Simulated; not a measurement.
# LaNb4O: from a guess to a relaxed structure, part 2 of 3

The task: take a trial cell of LaNb4O to zero force and stress.

DFT PBE, scalar-relativistic, plane waves, PAW. Earlier steps stand in the parts before.

**4. Final relaxation**

The end of the coarse run is made exact in the group found at a tolerance of 0.06 Å and reduced to its primitive cell.

File input.yaml:

```yaml
crystal:
  lattice:
    - [3.752021062, 0.0, 0.0]
    - [0.0, 3.752021062, 0.0]
    - [0.0, 0.0, 8.9241811721]
  atoms:
    - { symbol: La, position: [0.5, 0.5, 0.5] }
    - { symbol: Nb, position: [0.0, 0.0, 0.7750497652] }
    - { symbol: Nb, position: [0.5, 0.5, 0.1538309911] }
    - { symbol: Nb, position: [0.5, 0.5, 0.8461690089] }
    - { symbol: Nb, position: [0.0, 0.0, 0.2249502348] }
    - { symbol: O, position: [0.0, 0.0, 0.0] }
basis:
  ecutwfc: 420
kpoints:
  mp_grid: { grid: [10, 10, 4] }
hamiltonian:
  xc: pbe
scf:
  occupations: { method: gaussian, width: 0.1 }
output:
  forces: true
  stress: true
  eigenvalues: true
relax:
  adjacent_minimum: "off"
  f_tol: 0.01
  max_steps: 80
  cell: { stress_tol: 0.05 }
```

Launch:

```console
$ dft run input.yaml --threads 1 --pin off --max-ram 2560MiB --backend cpu --events-out ev --progress --plain --runs-dir out
```

The log of the run:

```text
Warning: RAYON_NUM_THREADS=1 ignored (pool sized by the plan → 1); use --threads N
Engine: dft, aarch64-unknown-linux-gnu
Pseudopotentials: kind: paw
Pseudopotential: La, paw, valence charge 11, recommended cutoff 420 eV (normal), La.paw
Pseudopotential: Nb, paw, valence charge 13, recommended cutoff 420 eV (normal), Nb.paw
Pseudopotential: O, paw, valence charge 6, recommended cutoff 420 eV (normal), O.paw
Functional definition: PBE
  parameter kappa = 0.804
  parameter beta = 0.06672455060314922
  exchange = pbe_x(kappa = kappa, mu = beta*pi^2/3)
  correlation = pbe_c(beta = beta)
Crystal: 6 atoms, lattice volume = 125.632 Å³
Basis set: ecut = 420 eV, 2429 PW (Γ), exchange–correlation on 54×54×120 points (8 copies of the dense FFT grid, shifted against one another)
Bands: 42, of which v1, the nominal top of the filled ones, is band 35 counted from 1 (34 counted from 0)
Symmetry: 16 space group operations
Space group: P4/mmm (ITA 123), of the structure as read, at distance tolerance 5.0e-5 Å
k-points: 63 of 400
Non-local potential: La, projectors of the file, l = 0: 3, l = 1: 2, l = 2: 2, l = 3: 3
Non-local potential: Nb, projectors of the file, l = 0: 3, l = 1: 2, l = 2: 2, l = 3: 1
Non-local potential: O, projectors of the file, l = 0: 2, l = 1: 2, l = 2: 1
PAW form: soft (Blöchl's): semilocal exchange-correlation on the pseudo side does not see the compensation charge
PAW one-centre angular grid: La, 590 points (default); XC on 64 Gauss nodes
PAW one-centre angular grid: Nb, 590 points (default); XC on 64 Gauss nodes
PAW one-centre angular grid: O, 110 points (default); XC on 64 Gauss nodes
Initial density: superposition of atomic densities (neutral atoms: chi_scale 0, normalization atom), corrected by the library's trained network
Initial wavefunctions: pseudopotential atomic-orbital guess
Functional: x = pbe(κ = 0.804, μ = 0.2195149727645171), c = pbe(β = 0.06672455060314922)
SCF iter   1: F=—  HF=-25022.730282 eV  |F-HF|=—  |Δ(HF+E_count)|=         —  Δρ=1.15e-2  dr2=1.17e0  ethr=1.77e-3  ⟨swp⟩=6.6  Hψ=10541  notcnv=0
preconditioner: auto → Kerker (q_TF=auto, 2.469 Å⁻¹)  [metal: Δε(μ)=0.006 eV  Ē_g=6.858 eV  σ=0.100 eV  W_gap=0.03  n_scr=30 (ndim 8)  ℏωp=19.6 eV  f_vac=0.000  D(μ)=6.31/eV (n_scr^D=56)]
SCF iter   2: F=—  HF=-25022.660385 eV  |F-HF|=—  |Δ(HF+E_count)|=   6.99e-2  Δρ=5.86e-3  dr2=3.31e-1  ethr=1.69e-3  ⟨swp⟩=2.3  Hψ=3295  notcnv=0  defer=91
SCF iter   3: F=—  HF=-25022.637174 eV  |F-HF|=—  |Δ(HF+E_count)|=   2.32e-2  Δρ=1.56e-3  dr2=6.20e-3  ethr=4.80e-4  ⟨swp⟩=2.6  Hψ=3397  notcnv=0  defer=98
SCF iter   4: F=—  HF=-25022.636455 eV  |F-HF|=—  |Δ(HF+E_count)|=   7.19e-4  Δρ=6.21e-4  dr2=1.59e-3  ethr=8.98e-6  ⟨swp⟩=2.2  Hψ=4675  notcnv=0  defer=98
SCF iter   5: F=—  HF=-25022.636345 eV  |F-HF|=—  |Δ(HF+E_count)|=   1.10e-4  Δρ=2.16e-4  dr2=6.41e-5  ethr=2.30e-6  ⟨swp⟩=2.0  Hψ=3448  notcnv=0  defer=98
SCF iter   6: F=—  HF=-25022.636659 eV  |F-HF|=—  |Δ(HF+E_count)|=   3.14e-4  Δρ=5.52e-5  dr2=7.21e-6  ethr=9.29e-8  ⟨swp⟩=2.0  Hψ=4725  notcnv=0  defer=103
SCF iter   7: F=—  HF=-25022.636660 eV  |F-HF|=—  |Δ(HF+E_count)|=   4.56e-7  Δρ=1.77e-5  dr2=6.76e-7  ethr=1.05e-8  ⟨swp⟩=2.0  Hψ=3616  notcnv=0  defer=103
SCF iter   8: F=-25022.636660 eV  HF=-25022.636660 eV  |F-HF|=5.02e-8  |Δ(HF+E_count)|=   2.38e-8  Δρ=3.73e-6  dr2=6.52e-8  ethr=1.45e-10  ⟨swp⟩=13.0  Hψ=12558  notcnv=0
SCF 1 converged in 8 iterations: F = -25022.636660 eV  dr2 = 6.52e-8
relax step   1: F+E_penalty+E_count = -25022.63665971 eV  Δ(F+E_penalty+E_count) = +0.000e0 eV  max|allowed force component| = 3.422e-1 eV/Å  Δτ_max = 0.0000 Å  P = -0.250 GPa  Ω = 125.632 Å³  (8 SCF iters, dr2 threshold 1.00e-7 eV, accepted)
Crystal: 6 atoms, lattice volume = 126.620 Å³
Basis set: ecut = 420 eV, 2461 PW (Γ), exchange–correlation on 54×54×120 points (8 copies of the dense FFT grid, shifted against one another)
Initial density: handed on by an earlier stage of this run
Initial wavefunctions: those handed on with the density
iter 1 solved again at ethr=1.83e-5 eV; its pass at ethr=3.10e-3 eV (dr2=1.26e-2 eV) is discarded
SCF iter   1: F=—  HF=-25022.650616 eV  |F-HF|=—  |Δ(HF+E_count)|=         —  Δρ=3.21e-3  dr2=1.27e-2  ethr=1.83e-5  ⟨swp⟩=1.7  Hψ=14332  notcnv=0
preconditioner: auto → Kerker (q_TF=auto, 2.466 Å⁻¹)  [metal: Δε(μ)=0.000 eV  Ē_g=6.871 eV  σ=0.100 eV  W_gap=0.00  n_scr=38 (ndim 8)  ℏωp=19.5 eV  f_vac=0.000  D(μ)=6.65/eV (n_scr^D=56)]
SCF iter   2: F=—  HF=-25022.648963 eV  |F-HF|=—  |Δ(HF+E_count)|=   1.65e-3  Δρ=1.44e-3  dr2=2.49e-3  ethr=1.83e-5  ⟨swp⟩=2.0  Hψ=2935  notcnv=0
SCF iter   3: F=—  HF=-25022.648606 eV  |F-HF|=—  |Δ(HF+E_count)|=   3.58e-4  Δρ=3.76e-4  dr2=2.29e-4  ethr=3.61e-6  ⟨swp⟩=2.0  Hψ=3589  notcnv=0
SCF iter   4: F=—  HF=-25022.648837 eV  |F-HF|=—  |Δ(HF+E_count)|=   2.32e-4  Δρ=7.00e-5  dr2=1.27e-5  ethr=3.33e-7  ⟨swp⟩=2.3  Hψ=4630  notcnv=0
SCF iter   5: F=—  HF=-25022.648836 eV  |F-HF|=—  |Δ(HF+E_count)|=   1.13e-6  Δρ=1.91e-5  dr2=1.77e-6  ethr=1.84e-8  ⟨swp⟩=2.2  Hψ=4057  notcnv=0
SCF iter   6: F=-25022.648836 eV  HF=-25022.648836 eV  |F-HF|=1.99e-8  |Δ(HF+E_count)|=   1.34e-8  Δρ=5.46e-6  dr2=5.16e-8  ethr=8.70e-10  ⟨swp⟩=7.4  Hψ=11586  notcnv=0
SCF 2 converged in 6 iterations: F = -25022.648836 eV  dr2 = 5.16e-8
relax step   2: F+E_penalty+E_count = -25022.64883634 eV  Δ(F+E_penalty+E_count) = -1.218e-2 eV  max|allowed force component| = 2.359e-1 eV/Å  Δτ_max = 0.0277 Å  P = -0.610 GPa  Ω = 126.620 Å³  energy of the carried Pulay correction = -7.016e-4 eV  (6 SCF iters, dr2 threshold 6.00e-7 eV, accepted)
Crystal: 6 atoms, lattice volume = 125.985 Å³
Basis set: ecut = 420 eV, 2453 PW (Γ), exchange–correlation on 54×54×120 points (8 copies of the dense FFT grid, shifted against one another)
iter 1 solved again at ethr=6.01e-5 eV; its pass at ethr=3.10e-3 eV (dr2=4.14e-2 eV) is discarded
SCF iter   1: F=—  HF=-25022.651557 eV  |F-HF|=—  |Δ(HF+E_count)|=         —  Δρ=3.77e-3  dr2=4.32e-2  ethr=6.01e-5  ⟨swp⟩=1.3  Hψ=11328  notcnv=0
preconditioner: auto → Kerker (q_TF=auto, 2.468 Å⁻¹)  [metal: Δε(μ)=0.022 eV  Ē_g=6.921 eV  σ=0.100 eV  W_gap=0.12  n_scr=38 (ndim 8)  ℏωp=19.6 eV  f_vac=0.000  D(μ)=6.31/eV (n_scr^D=56)]
SCF iter   2: F=—  HF=-25022.648819 eV  |F-HF|=—  |Δ(HF+E_count)|=   2.74e-3  Δρ=1.59e-3  dr2=7.53e-3  ethr=6.01e-5  ⟨swp⟩=1.0  Hψ=2646  notcnv=0
SCF iter   3: F=—  HF=-25022.648351 eV  |F-HF|=—  |Δ(HF+E_count)|=   4.68e-4  Δρ=3.27e-4  dr2=9.21e-5  ethr=1.09e-5  ⟨swp⟩=2.0  Hψ=2920  notcnv=0
SCF iter   4: F=—  HF=-25022.648556 eV  |F-HF|=—  |Δ(HF+E_count)|=   2.06e-4  Δρ=9.41e-5  dr2=1.70e-5  ethr=1.33e-7  ⟨swp⟩=2.1  Hψ=4764  notcnv=0
SCF iter   5: F=—  HF=-25022.648556 eV  |F-HF|=—  |Δ(HF+E_count)|=   6.88e-7  Δρ=2.59e-5  dr2=9.84e-7  ethr=2.47e-8  ⟨swp⟩=2.0  Hψ=3668  notcnv=0
SCF iter   6: F=-25022.648556 eV  HF=-25022.648556 eV  |F-HF|=5.98e-8  |Δ(HF+E_count)|=   9.16e-9  Δρ=6.43e-6  dr2=1.08e-7  ethr=8.70e-10  ⟨swp⟩=8.1  Hψ=12050  notcnv=0
SCF 3 converged in 6 iterations: F = -25022.648556 eV  dr2 = 1.08e-7
relax step   3: F+E_penalty+E_count = -25022.64855565 eV  Δ(F+E_penalty+E_count) = +2.807e-4 eV  max|allowed force component| = 2.890e-1 eV/Å  Δτ_max = 0.0247 Å  P = +0.848 GPa  Ω = 125.985 Å³  energy of the carried Pulay correction = -2.515e-4 eV  (6 SCF iters, dr2 threshold 6.00e-7 eV, rejected (line search))
Crystal: 6 atoms, lattice volume = 126.390 Å³
iter 1 solved again at ethr=1.25e-5 eV; its pass at ethr=3.10e-3 eV (dr2=8.63e-3 eV) is discarded
SCF iter   1: F=—  HF=-25022.653729 eV  |F-HF|=—  |Δ(HF+E_count)|=         —  Δρ=1.85e-3  dr2=8.86e-3  ethr=1.25e-5  ⟨swp⟩=1.8  Hψ=11230  notcnv=0
preconditioner: auto → Kerker (q_TF=auto, 2.466 Å⁻¹)  [metal: Δε(μ)=0.011 eV  Ē_g=6.885 eV  σ=0.100 eV  W_gap=0.06  n_scr=38 (ndim 8)  ℏωp=19.5 eV  f_vac=0.000  D(μ)=6.50/eV (n_scr^D=56)]
SCF iter   2: F=—  HF=-25022.653158 eV  |F-HF|=—  |Δ(HF+E_count)|=   5.71e-4  Δρ=8.14e-4  dr2=1.56e-3  ethr=1.25e-5  ⟨swp⟩=1.0  Hψ=2646  notcnv=0
SCF iter   3: F=—  HF=-25022.653068 eV  |F-HF|=—  |Δ(HF+E_count)|=   8.93e-5  Δρ=1.70e-4  dr2=2.81e-5  ethr=2.26e-6  ⟨swp⟩=2.0  Hψ=2958  notcnv=0
SCF iter   4: F=—  HF=-25022.653319 eV  |F-HF|=—  |Δ(HF+E_count)|=   2.51e-4  Δρ=5.39e-5  dr2=6.20e-6  ethr=4.07e-8  ⟨swp⟩=2.0  Hψ=4515  notcnv=0
SCF iter   5: F=—  HF=-25022.653319 eV  |F-HF|=—  |Δ(HF+E_count)|=   4.19e-7  Δρ=1.53e-5  dr2=3.49e-7  ethr=8.99e-9  ⟨swp⟩=2.0  Hψ=3864  notcnv=0
SCF iter   6: F=—  HF=-25022.653319 eV  |F-HF|=—  |Δ(HF+E_count)|=   1.76e-8  Δρ=3.33e-6  dr2=4.30e-8  ethr=5.06e-10  ⟨swp⟩=2.0  Hψ=4428  notcnv=0
SCF iter   7: F=—  HF=-25022.653319 eV  |F-HF|=—  |Δ(HF+E_count)|=  2.98e-10  Δρ=8.97e-7  dr2=1.66e-9  ethr=6.23e-11  ⟨swp⟩=2.1  Hψ=3493  notcnv=0
SCF iter   8: F=—  HF=-25022.653319 eV  |F-HF|=—  |Δ(HF+E_count)|=  1.16e-10  Δρ=2.53e-7  dr2=1.20e-10  ethr=2.41e-12  ⟨swp⟩=2.0  Hψ=4147  notcnv=0
SCF iter   9: F=-25022.653319 eV  HF=-25022.653319 eV  |F-HF|=1.82e-11  |Δ(HF+E_count)|=  1.82e-11  Δρ=6.34e-8  dr2=9.75e-12  ethr=1.00e-12  ⟨swp⟩=5.6  Hψ=10443  notcnv=0
SCF 4 converged in 9 iterations: F = -25022.653319 eV  dr2 = 9.75e-12
relax step   4: F+E_penalty+E_count = -25022.65331893 eV  Δ(F+E_penalty+E_count) = -4.483e-3 eV  max|allowed force component| = 1.052e-2 eV/Å  Δτ_max = 0.0107 Å  P = -0.014 GPa  Ω = 126.390 Å³  energy of the carried Pulay correction = -5.390e-4 eV  (9 SCF iters, accepted)
Crystal: 6 atoms, lattice volume = 126.384 Å³
iter 1 solved again at ethr=1.19e-7 eV; its pass at ethr=3.10e-3 eV (dr2=8.19e-5 eV) is discarded
SCF iter   1: F=—  HF=-25022.653129 eV  |F-HF|=—  |Δ(HF+E_count)|=         —  Δρ=1.88e-4  dr2=8.95e-5  ethr=1.19e-7  ⟨swp⟩=2.3  Hψ=13345  notcnv=0
preconditioner: auto → Kerker (q_TF=auto, 2.467 Å⁻¹)  [metal: Δε(μ)=0.015 eV  Ē_g=6.886 eV  σ=0.100 eV  W_gap=0.08  n_scr=38 (ndim 8)  ℏωp=19.5 eV  f_vac=0.000  D(μ)=6.50/eV (n_scr^D=56)]
SCF iter   2: F=—  HF=-25022.653364 eV  |F-HF|=—  |Δ(HF+E_count)|=   2.35e-4  Δρ=7.77e-5  dr2=1.53e-5  ethr=1.19e-7  ⟨swp⟩=2.2  Hψ=3466  notcnv=0
SCF iter   3: F=—  HF=-25022.653361 eV  |F-HF|=—  |Δ(HF+E_count)|=   3.06e-6  Δρ=1.71e-5  dr2=6.35e-7  ethr=2.22e-8  ⟨swp⟩=2.0  Hψ=4137  notcnv=0
iter 4 did not close the SCF: its close was put off for the readings that it lacked (scf_convergence_deferred on its scf_iter line)
SCF iter   4: F=-25022.653360 eV  HF=-25022.653360 eV  |F-HF|=6.88e-9  |Δ(HF+E_count)|=   1.50e-7  Δρ=3.68e-6  dr2=2.05e-8  ethr=9.20e-10  ⟨swp⟩=2.1  Hψ=4100  notcnv=0
iter 5 did not close the SCF: its close was put off for the readings that it lacked (scf_convergence_deferred on its scf_iter line)
SCF iter   5: F=-25022.653360 eV  HF=-25022.653360 eV  |F-HF|=1.42e-9  |Δ(HF+E_count)|=   2.39e-9  Δρ=1.03e-6  dr2=2.52e-9  ethr=2.97e-11  ⟨swp⟩=2.2  Hψ=4493  notcnv=0
SCF iter   6: F=-25022.653360 eV  HF=-25022.653360 eV  |F-HF|=2.33e-10  |Δ(HF+E_count)|=  2.00e-10  Δρ=4.41e-7  dr2=3.52e-10  ethr=3.65e-12  ⟨swp⟩=2.2  Hψ=8555  notcnv=0
SCF 5 converged in 6 iterations: F = -25022.653360 eV  dr2 = 3.52e-10
relax step   5: F+E_penalty+E_count = -25022.65336044 eV  Δ(F+E_penalty+E_count) = -4.151e-5 eV  max|allowed force component| = 3.438e-3 eV/Å  Δτ_max = 0.0001 Å  P = +0.010 GPa  Ω = 126.384 Å³  energy of the carried Pulay correction = -5.347e-4 eV  (6 SCF iters, dr2 threshold 2.99e-8 eV, accepted)
Initial wavefunctions: pseudopotential atomic-orbital guess (no wavefunctions were taken with the density)
iter 1 solved again at ethr=1.48e-6 eV; its pass at ethr=3.10e-3 eV (dr2=1.02e-3 eV) is discarded
SCF iter   1: F=—  HF=-25022.653682 eV  |F-HF|=—  |Δ(HF+E_count)|=         —  Δρ=4.76e-5  dr2=2.16e-7  ethr=1.48e-6  ⟨swp⟩=3.5  Hψ=17839  notcnv=0
eigensolver tolerance schedule: the retry pair's looser diagonalisation over-reported the residual by 4706.55 of it (diagonalisation noise at an unbounded share of the residual, at the tolerance the schedule requests for it); recorded, not acted on — ethr = c·dr2/N_el stays at c = 1.0e-1
preconditioner: auto → Kerker (q_TF=auto, 2.467 Å⁻¹)  [metal: Δε(μ)=0.015 eV  Ē_g=6.886 eV  σ=0.100 eV  W_gap=0.08  n_scr=38 (ndim 8)  ℏωp=19.5 eV  f_vac=0.000  D(μ)=6.49/eV (n_scr^D=56)]
SCF iter   2: F=—  HF=-25022.653932 eV  |F-HF|=—  |Δ(HF+E_count)|=   2.49e-4  Δρ=2.53e-5  dr2=7.89e-8  ethr=3.13e-10  ⟨swp⟩=3.2  Hψ=6925  notcnv=0
SCF iter   3: F=—  HF=-25022.653934 eV  |F-HF|=—  |Δ(HF+E_count)|=   1.96e-6  Δρ=5.91e-6  dr2=6.29e-9  ethr=1.14e-10  ⟨swp⟩=2.0  Hψ=3511  notcnv=0
SCF iter   4: F=—  HF=-25022.653934 eV  |F-HF|=—  |Δ(HF+E_count)|=   1.01e-7  Δρ=1.02e-6  dr2=4.23e-10  ethr=9.11e-12  ⟨swp⟩=2.0  Hψ=3714  notcnv=0
SCF iter   5: F=—  HF=-25022.653934 eV  |F-HF|=—  |Δ(HF+E_count)|=   1.34e-9  Δρ=4.42e-7  dr2=1.15e-10  ethr=1.00e-12  ⟨swp⟩=2.0  Hψ=3695  notcnv=0
SCF iter   6: F=-25022.653934 eV  HF=-25022.653934 eV  |F-HF|=7.28e-12  |Δ(HF+E_count)|=  2.91e-11  Δρ=8.99e-8  dr2=4.28e-12  ethr=1.00e-12  ⟨swp⟩=6.2  Hψ=10481  notcnv=0
SCF 6 converged in 6 iterations: F = -25022.653934 eV  dr2 = 4.28e-12
relax step   6: F+E_penalty+E_count = -25022.65393374 eV  Δ(F+E_penalty+E_count) = -5.733e-4 eV  max|allowed force component| = 3.494e-3 eV/Å  Δτ_max = 0.0000 Å  P = +0.017 GPa  Ω = 126.384 Å³  stress off target by 3.08e-2 GPa  SCF on the basis re-selected at this cell (its energy is not comparable with the rows above)  (6 SCF iters)
basis re-selected at this cell: Δ(F+E_penalty+E_count) = -5.733e-4 eV, ΔP = +0.007 GPa vs the last step (what re-selecting the basis moved, of the pressure what is left beyond the Pulay correction that the steps carried, after the strain that the cell walked since its last selection, with what the two solves' SCF thresholds leave and, on support functions, any second-order correction that the steps lacked; it is no measure of the basis error at this ecutwfc). This SCF's stress stands 3.08e-2 GPa from its target on what of the cell is left free (relax.cell.stress_tol is 5.00e-2 GPa) and its largest allowed force component is 3.49e-3 eV/Å (relax.f_tol is 1.00e-2 eV/Å): within both
SCF converged after 6 iterations
Free energy (F): -25022.653934 eV
Harris-Foulkes:  -25022.653934 eV  (|F-HF|=7.28e-12)
Internal energy: -25022.621462 eV  (E = F + TS)
E sigma→0 (E₀):  -25022.637698 eV
Entropy (-TS):   -0.032471 eV (-5.412 meV/atom)
Fermi energy:    13.813312 eV
--- Per-component energies (eV) ---
  E_band       = -488.331215
  E_kinetic    = 1944.969338
  E_local      = -5126.699534  (includes V_loc(G=0)·N_el)
  E_nonlocal   = 630.214592
  E_hartree    = 1841.784542
  E_xc         = -911.661430
  E_vxc        = -1088.783482  (∫ρ·V_xc dr)
  E_paw        = -17869.521750  (= ΣΔE_a)
  E_vpaw       = -531.603581  (= ΣTr[D̂ρ^β])
  E_aug_tail   = 0.002394  (compensation charges beyond the density's cutoff)
  E_ewald      = -5531.709613
  E_smearing   = -0.032471  (= −TS)
  E_closure    = 0.000000  (closes the sum)
  Σ components = -25022.653934   (vs F -25022.653934, Δ=0.00e0)
--- Forces (eV/Å), atoms counted from 1 ---
  atom   1  La     0.00000000     0.00000000     0.00000000
  atom   2  Nb     0.00000000     0.00000000    -0.00349368
  atom   3  Nb     0.00000000     0.00000000    -0.00313482
  atom   4  Nb     0.00000000     0.00000000     0.00313482
  atom   5  Nb     0.00000000     0.00000000     0.00349368
  atom   6  O      0.00000000     0.00000000     0.00000000
  max |Σ_I F_I| component: 4.34e-19 eV/Å
--- Stress (GPa, compression-positive) ---
        0.030758       0.000000       0.000000
        0.000000       0.030758       0.000000
        0.000000       0.000000      -0.010079
  P = ⅓ Tr σ = 0.0171 GPa (0.171 kbar)
--- Band table (eV; the first three rows and the last of 63) ---
  k-point 0: bands = ["-41.0520", "-41.0399", "-40.5853", "-40.5232", "-18.5934", "-17.4844", "-17.4434", "-17.4434", "-17.4121", "-17.4121", "-17.3549", "-16.9812", "-16.4394", "-16.3351", "-16.3351", "-16.2959", "-16.2959", "-5.4325", "-2.4076", "-1.9771", "-1.9771", "7.5294", "8.6535", "8.6535", "9.3222", "10.1139", "10.3484", "10.5078", "11.6339", "11.6379", "11.8008", "12.3178", "13.5624", "13.5624", "14.0513", "14.1393", "14.1393", "15.0334", "15.1713", "15.6846", "15.7296", "15.7296"]
  k-point 1: bands = ["-41.0520", "-41.0399", "-40.5853", "-40.5232", "-18.5905", "-17.4920", "-17.4433", "-17.4433", "-17.4122", "-17.4122", "-17.3501", "-16.9915", "-16.4285", "-16.3351", "-16.3351", "-16.2959", "-16.2959", "-5.4334", "-2.4098", "-1.9770", "-1.9770", "7.4900", "8.6491", "8.6491", "9.4779", "10.1378", "10.1826", "10.4748", "11.6359", "11.7986", "11.8113", "12.5415", "13.6479", "13.6479", "14.0802", "14.0802", "14.0948", "14.3370", "15.1235", "15.7355", "15.7355", "15.8987"]
  k-point 2: bands = ["-41.0520", "-41.0399", "-40.5853", "-40.5232", "-18.5875", "-17.4993", "-17.4433", "-17.4433", "-17.4123", "-17.4123", "-17.3457", "-17.0015", "-16.4180", "-16.3350", "-16.3350", "-16.2960", "-16.2960", "-5.4343", "-2.4121", "-1.9770", "-1.9770", "7.4531", "8.6446", "8.6446", "9.8097", "9.8494", "10.1672", "10.4366", "11.6380", "11.7963", "11.9907", "12.9427", "13.6804", "13.7914", "13.7914", "13.9589", "13.9589", "14.1400", "14.9173", "15.8634", "15.8634", "15.8902"]
  k-point 62: bands = ["-40.9710", "-40.9693", "-40.6562", "-40.5840", "-18.4609", "-17.6521", "-17.6521", "-17.6166", "-17.6166", "-17.4601", "-17.3370", "-17.0172", "-16.4177", "-16.2267", "-16.2267", "-16.1878", "-16.1878", "-5.3533", "-2.5912", "-2.5912", "-2.2342", "7.5821", "7.7852", "7.7852", "12.1312", "12.1880", "12.1880", "12.2498", "12.2766", "12.3178", "12.7379", "12.7379", "12.7382", "13.1401", "14.3903", "15.2635", "15.2635", "15.3301", "15.3301", "15.3999", "15.8744", "15.9229"]
--- Relaxed structure (5 steps of the walk, 4 accepted, 1 SCFs on fresh bases) ---
  F+E_penalty+E_count = -25022.65393374 eV   max|allowed force component| = 3.494e-3 eV/Å   (the final SCF, on the basis selected at the relaxed cell)
  cell:  # Å, volume = 126.3844 Å³
    - [3.77290167413048, 2.9306873766601613e-34, 0.0]
    - [2.9306873766601613e-34, 3.77290167413048, 0.0]
    - [0.0, 0.0, 8.87856203238062]
  atoms:
    - { symbol: La, position: [0.5, 0.5, 0.49999999999999994] }
    - { symbol: Nb, position: [2.920757058710219e-35, -2.5732070196874924e-36, 0.7775474969314629] }
    - { symbol: Nb, position: [0.5, 0.5, 0.156622541870367] }
    - { symbol: Nb, position: [0.5, 0.5, 0.8433774581296329] }
    - { symbol: Nb, position: [2.5999416380738566e-35, -2.372697381789766e-36, 0.2224525030685371] }
    - { symbol: O, position: [2.4595848915454474e-35, 4.5950125351562375e-36, -3.2397434986344316e-20] }
```

Run time: 1.7 min. Hardware: 1 thread of Arm Neoverse V2, shared host; peak memory 0.56 GiB.

The steps of the relaxation:

| step | E - E(step 1) (eV/cell) | largest force component (eV/Å) | pressure (GPa) | volume (Å³) |
| --- | --- | --- | --- | --- |
| 1 | 0.0000 | 0.3422 | -0.25 | 125.63 |
| 2 | -0.0122 | 0.2359 | -0.61 | 126.62 |
| 3 | -0.0119 | 0.2890 | 0.85 | 125.99 |
| 4 | -0.0167 | 0.0105 | -0.01 | 126.39 |
| 5 | -0.0167 | 0.0034 | 0.01 | 126.38 |
| 6 | -0.0173 | 0.0035 | 0.02 | 126.38 |

Step 1 is the start. Step 6 repeats the geometry before it on a plane-wave basis chosen anew for that cell, so its energy need not be comparable with the rows above. Step 3 was tried and not accepted.

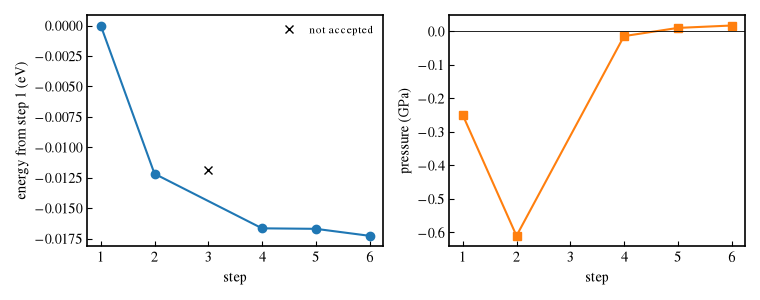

Energy and pressure along the relaxation.

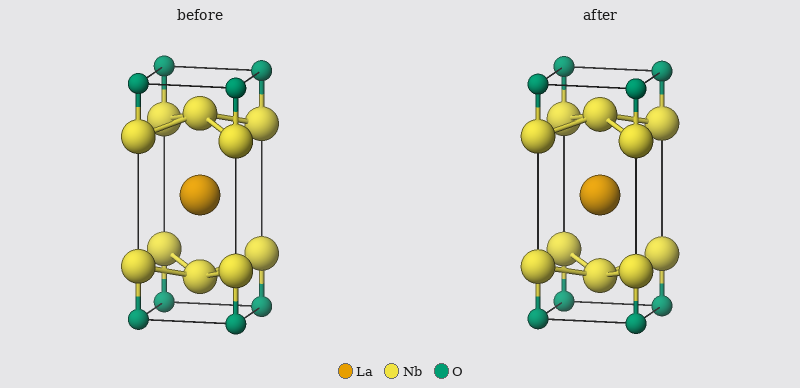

Before and after, at one scale. The change is too small to see at this scale.

|  | before | after | change |
| --- | --- | --- | --- |
| a (Å) | 3.752 | 3.773 | +0.6 % |
| b (Å) | 3.752 | 3.773 | +0.6 % |
| c (Å) | 8.924 | 8.879 | -0.5 % |
| volume (Å³/atom) | 20.94 | 21.06 | +0.6 % |
| shortest distance (Å) | 2.007 | 1.975 | -1.6 % |
| space group (0.01 Å) | P4/mmm | P4/mmm | same |

The run keeps the 16 symmetry operations of the start, so it could not have lowered the symmetry.

[end of part 2 of 3]
